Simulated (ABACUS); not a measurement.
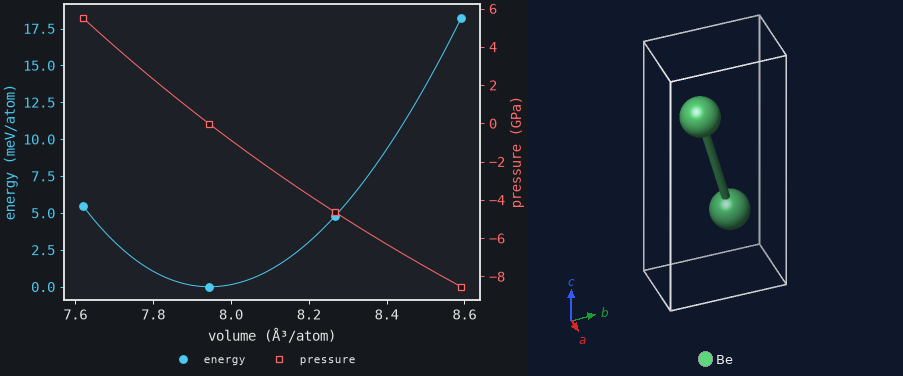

The figure shows the energy and pressure against volume for Be, space group P6_3/mmc (No. 194). The conventional cell is drawn beside the plot.

Cell as given: a = 2.285 Å, b = 2.285 Å, c = 3.584 Å, α = 90.00°, β = 90.00°, γ = 120.00°; 2 atoms.

Computed with ABACUS 3.10.1: DFT in plane waves or numerical atomic orbitals with pseudopotentials, no spin polarisation; energies at scaled volumes of the given cell, shape and fractions fixed, counted from the fit's minimum, third-order Birch-Murnaghan fit. Level: SOGGA.

| setting | value |
| --- | --- |
| k mesh | 10×10×6 |
| occupations | Fermi–Dirac |
| smearing width | 0.05 eV |
| potentials | PseudoDojo NC SR 0.4.1 PBE standard |
| wave cutoff | 1211 eV |
| density cutoff | 4844 eV |
| program settings | basis pw |

Q: Give the fitted equation-of-state parameters.

A: A third-order Birch–Murnaghan fit gives V0 = 7.95 Å³/atom, B0 = 124 GPa and B′ = 3.3.

Q: How does the pressure vary with volume?

A: It falls from 5.52 GPa at volume 7.6192 Å³/atom to −8.54 GPa at 8.5918 Å³/atom, and changes sign near 7.94 Å³/atom.

Caveats: shape and atomic fractions are frozen while scaling, which makes layered, chain and framework solids too stiff.

Timing: 5 timed runs behind this (SOGGA equation of state; inputs of 2 atoms) took 1.3 to 7.2 s of wall time each (median 2.2 s), on 4 MPI ranks of Intel Xeon Platinum 8488C (Sapphire Rapids). Launch command: `OMP_NUM_THREADS=1 mpirun -np 4 abacus > log`. The hosts were shared, so the times are rough.
